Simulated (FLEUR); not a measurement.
# Energy of NbRu3 along an even scaling of the cell

System: NbRu3 (P-6m2, 4 atoms in the cell).
Method: Kohn-Sham DFT of a periodic cell, PBEsol, all-electron, no spin polarisation (FLEUR MaX-R8.1 (later development tree)).

The 7 runs differ only in the geometry, by an even scaling of the cell at fixed fractional positions. The structure derives from a Materials Project entry.

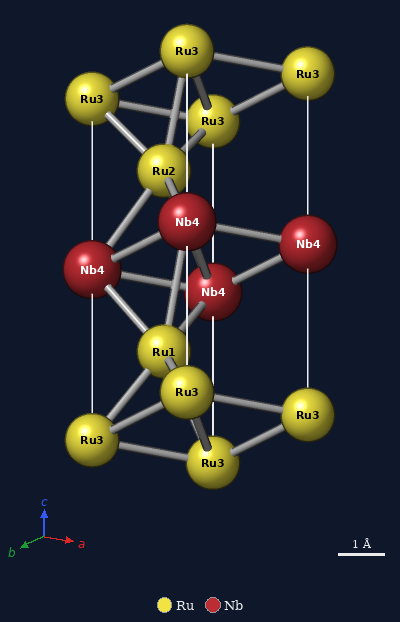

Figure 1. The structure of run 4 (ball-and-stick view of the cell of the calculation, seen at an oblique angle; atoms are numbered from 1 in the order of the input). An atom can appear more than once, as a periodic image.

**Input of run 4**
```
<?xml version="1.0" encoding="UTF-8" standalone="no"?>
<fleurInput fleurInputVersion="0.39">
   <comment>
      NbRu3                                                                                               
   </comment>
   <calculationSetup>
      <cutoffs Kmax="4.36" Gmax="13.5" GmaxXC="13.5" numbands="0"/>
      <scfLoop itmax="60" minDistance="0.00001" maxIterBroyd="15" imix="Anderson" alpha="0.05" precondParam="0.0" spinf="2.0" sdNocoIR="T"/>
      <coreElectrons ctail="T" frcor="F" kcrel="0" coretail_lmax="0"/>
      <xcFunctional name="PBEs" relativisticCorrections="F"/>
      <magnetism jspins="1"/>
      <soc l_soc="F" theta="0.0" phi="0.0" spav="F"/>
      <expertModes spex="0" secvar="F"/>
      <geometryOptimization l_f="T" forcealpha="1.0" forcemix="BFGS" epsdisp="0.0005" epsforce="0.0002"/>
      <ldaU l_linMix="F" mixParam="0.05" spinf="1.0"/>
   </calculationSetup>
   <cell>
      <bzIntegration valenceElectrons="61.0" mode="hist" fermiSmearingEnergy="0.00183747">
         <kPointListSelection listName="default-1"/>
         <!-- k-points included here -->
         <xi:include xmlns:xi="http://www.w3.org/2001/XInclude" href="kpts.xml"> </xi:include>
      </bzIntegration>
      <!-- symmetry operations included here -->
      <xi:include xmlns:xi="http://www.w3.org/2001/XInclude" href="sym.xml"> </xi:include>
      <bulkLattice scale="1.0">
         <bravaisMatrix>
            <row-1>    5.2441042678817000     0.0000000000000000     0.0000000000000000</row-1>
            <row-2>   -2.6220521339408500     4.5415275162099800     0.0000000000000000</row-2>
            <row-3>    0.0000000000000000     0.0000000000000000    17.0326061178950674</row-3>
         </bravaisMatrix>
      </bulkLattice>
   </cell>
   <atomSpecies>
      <species name="Ruthenium (Ru)" element="Ru" atomicNumber="44">
         <mtSphere radius="2.25" gridPoints="767" logIncrement="0.017"/>
         <atomicCutoffs lmax="9" lnonsphr="9"/>
         <electronConfig flipSpins="F">
            <coreConfig>(1s1/2) (2s1/2) (2p1/2) (2p3/2) (3s1/2) (3p1/2) (3p3/2) (3d3/2) (3d5/2)</coreConfig>
            <valenceConfig>(4s1/2) (4p1/2) (4p3/2) (5s1/2) (4d3/2) (4d5/2)</valenceConfig>
            <stateOccupation state="(5s1/2)" spinUp="0.500000" spinDown="0.500000"/>
            <stateOccupation state="(4d3/2)" spinUp="1.400000" spinDown="1.400000"/>
            <stateOccupation state="(4d5/2)" spinUp="2.100000" spinDown="2.100000"/>
         </electronConfig>
         <energyParameters s="5" p="5" d="4" f="4"/>
         <lo type="SCLO" l="0" n="4" eDeriv="0"/>
         <lo type="SCLO" l="1" n="4" eDeriv="0"/>
         <lo type="SCLO" l="1" n="4" eDeriv="1"/>
         <lo type="SCLO" l="2" n="4" eDeriv="2"/>
         <lo type="SCLO" l="3" n="4" eDeriv="2"/>
      </species>
      <species name="Niobium (Nb)" element="Nb" atomicNumber="41">
         <mtSphere radius="2.36" gridPoints="803" logIncrement="0.016"/>
         <atomicCutoffs lmax="10" lnonsphr="10"/>
         <electronConfig flipSpins="F">
            <coreConfig>(1s1/2) (2s1/2) (2p1/2) (2p3/2) (3s1/2) (3p1/2) (3p3/2) (3d3/2) (3d5/2)</coreConfig>
            <valenceConfig>(4s1/2) (4p1/2) (4p3/2) (5s1/2) (4d3/2) (4d5/2)</valenceConfig>
            <stateOccupation state="(5s1/2)" spinUp="0.500000" spinDown="0.500000"/>
            <stateOccupation state="(4d3/2)" spinUp="0.800000" spinDown="0.800000"/>
            <stateOccupation state="(4d5/2)" spinUp="1.200000" spinDown="1.200000"/>
         </electronConfig>
         <energyParameters s="5" p="5" d="4" f="4"/>
         <lo type="SCLO" l="0" n="4" eDeriv="0"/>
         <lo type="SCLO" l="1" n="4" eDeriv="0"/>
         <lo type="SCLO" l="1" n="4" eDeriv="1"/>
         <lo type="SCLO" l="2" n="4" eDeriv="2"/>
         <lo type="SCLO" l="3" n="4" eDeriv="2"/>
      </species>
   </atomSpecies>
   <atomGroups>
      <atomGroup species="Ruthenium (Ru)">
         <relPos label="                   1">1.000/3.000 -1.000/3.000 .2350940000</relPos>
         <relPos label="                   2">1.000/3.000 -1.000/3.000 -.2350940000</relPos>
         <force calculate="T" relaxXYZ="TTT"/>
      </atomGroup>
      <atomGroup species="Ruthenium (Ru)">
         <relPos label="                   3">.0000000000 .0000000000 .0000000000</relPos>
         <force calculate="T" relaxXYZ="TTT"/>
      </atomGroup>
      <atomGroup species="Niobium (Nb)">
         <relPos label="                   4">.0000000000 .0000000000 1.000/2.000</relPos>
         <force calculate="T" relaxXYZ="TTT"/>
      </atomGroup>
   </atomGroups>
   <output dos="F" band="F" slice="F">
      <checks vchk="F" cdinf="F"/>
      <bandDOS minEnergy="-.5*Htr" maxEnergy="0.5*Htr" sigma="0.015" storeEVData="T"/>
      <vacuumDOS vacdos="F" integ="F" star="F" nstars="0" locx1="0.0" locy1="0.0" locx2="0.0" locy2="0.0" nstm="0" tworkf="0.0"/>
      <unfoldingBand unfoldBand="F" supercellX="1" supercellY="1" supercellZ="1"/>
      <plotting iplot="0" polar="F">
         <plot TwoD="T" vec1="  1.0  0.0  0.0" vec2="  0.0  1.0  0.0" vec3="  0.0  0.0  1.0" zero="  0.0  0.0  0.0" file="plot"/>
      </plotting>
      <chargeDensitySlicing numkpt="0" minEigenval="0.0" maxEigenval="0.0" nnne="0" pallst="F"/>
      <specialOutput eonly="F"/>
      <moessbauerParams electricFieldGradient="T" isomerShift="T" coreHyperfine="T" valenceHyperfine="T"/>
      <magneticCircularDichroism mcd="F" energyLo="-10.0" energyUp="0.0"/>
   </output>
  <!-- We include the file relax.xml here to enable relaxations (see documentation) -->
  <xi:include xmlns:xi="http://www.w3.org/2001/XInclude" href="relax.xml"> <xi:fallback/> </xi:include>
</fleurInput>
```

Command:
```bash
inpgen -f crystal.txt -profile fastHighL; fleur_MPI
```

Run 2 has the same physical settings and fractional positions; its lattice vectors (Å) are:
```
   2.737555    0.000000    0.000000
  -1.368778    2.370792    0.000000
   0.000000    0.000000    8.891451
```

**Results, with one run withheld**

```csv
run,volume per atom (Å³),"free energy per atom, from the lowest run given (meV)"
1,14.126,0.00
2,14.427,?
3,14.727,6.52
4,15.028,25.08
5,15.328,52.40
6,15.629,87.46
7,15.930,129.36
```

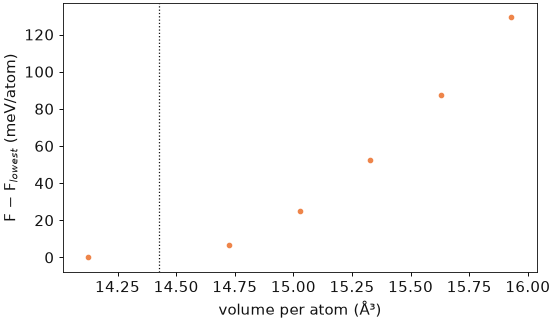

Figure 2. Free energy per atom of the runs given; the dotted line marks run 2.

Estimate the energy of run 2 from the others.

A cubic polynomial in V^(−2/3) (the Birch–Murnaghan form), fitted to the 6 runs given, misses them by at most 0.05 meV per atom. With x = V^(−2/3) − 0.16363 Å⁻², it reads F = 31.586 − 11710 x + 9.8291e+05 x² + 2.2854e+06 x³ (meV per atom). At run 2 it gives −2.28 meV per atom, and the run itself gives −2.28. The fit has its minimum at 14.334 Å³ per atom, where V d²F/dV² gives 292 GPa. Cell shape and fractional positions are held, so this is the stiffness under even scaling; the relaxed bulk modulus wasn't computed.

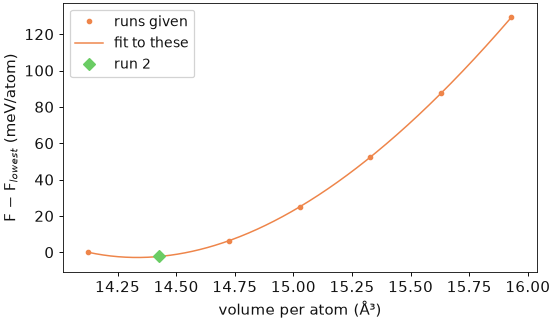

Figure 3. The fit and the withheld run.

**Output (run 2)**
```
Welcome to FLEUR        (www.flapw.de)
      MaX-Release 8.1          (www.max-centre.eu)

 ========== k-point set info ==========
 Selected k-point list: default-1
 k-point list type: mesh
 11 x 11 x 3
 Number of k points: 32

 ------------Calculation Setup---------------------------
 Number of MPI-tasks      :            1
 Number of PE/node        :            1
 Number of OMP-threads    :            1
 Most efficient MPI parallelization for:
           1           2           4           8          16          32
 Additional eigenvalue parallelization possible
 Number of basis functions:          715
 Approximate size of matrices (H+S) per k-point:         0.015 GB
 --------------------------------------------------------

 Iteration:     1   Distance:      18.94070962 me/bohr^3

 Iteration:     2   Distance:      16.09652881 me/bohr^3

 Iteration:     3   Distance:       9.75906534 me/bohr^3

 Iteration:     4   Distance:       5.67849342 me/bohr^3

 Iteration:     5   Distance:       4.51276248 me/bohr^3

 Iteration:     6   Distance:       3.94762092 me/bohr^3

 Iteration:     7   Distance:       1.21256096 me/bohr^3

 Iteration:     8   Distance:       0.79360402 me/bohr^3

 Iteration:     9   Distance:       0.45993607 me/bohr^3

 Iteration:    10   Distance:       0.38134177 me/bohr^3

 Iteration:    11   Distance:       0.04324681 me/bohr^3

 Iteration:    12   Distance:       0.04887330 me/bohr^3

 Iteration:    13   Distance:       0.01619999 me/bohr^3

 Iteration:    14   Distance:       0.00362103 me/bohr^3

 Iteration:    15   Distance:       0.00166270 me/bohr^3

 Iteration:    16   Distance:       0.00114783 me/bohr^3

 Iteration:    17   Distance:       0.00109808 me/bohr^3

 Iteration:    18   Distance:       0.00042922 me/bohr^3

 Iteration:    19   Distance:       0.00035818 me/bohr^3

 Iteration:    20   Distance:       0.00010288 me/bohr^3

 Iteration:    21   Distance:       0.00002074 me/bohr^3

 Iteration:    22   Distance:       0.00001621 me/bohr^3

 Iteration:    23   Distance:       0.00000712 me/bohr^3

 ********************************************************************
 Run finished successfully
 Stop message:
   all done
 ********************************************************************
```

Wall-clock times with 4 atoms in the input: PBEsol equation of state (6 runs), 4.2 to 5.4 min each; PBEsol single point, 6.5 min. They ran on one thread of Arm Neoverse V2. The times give a sense of scale, and aren't a controlled comparison. The hosts were shared with other jobs, which can slow a run.
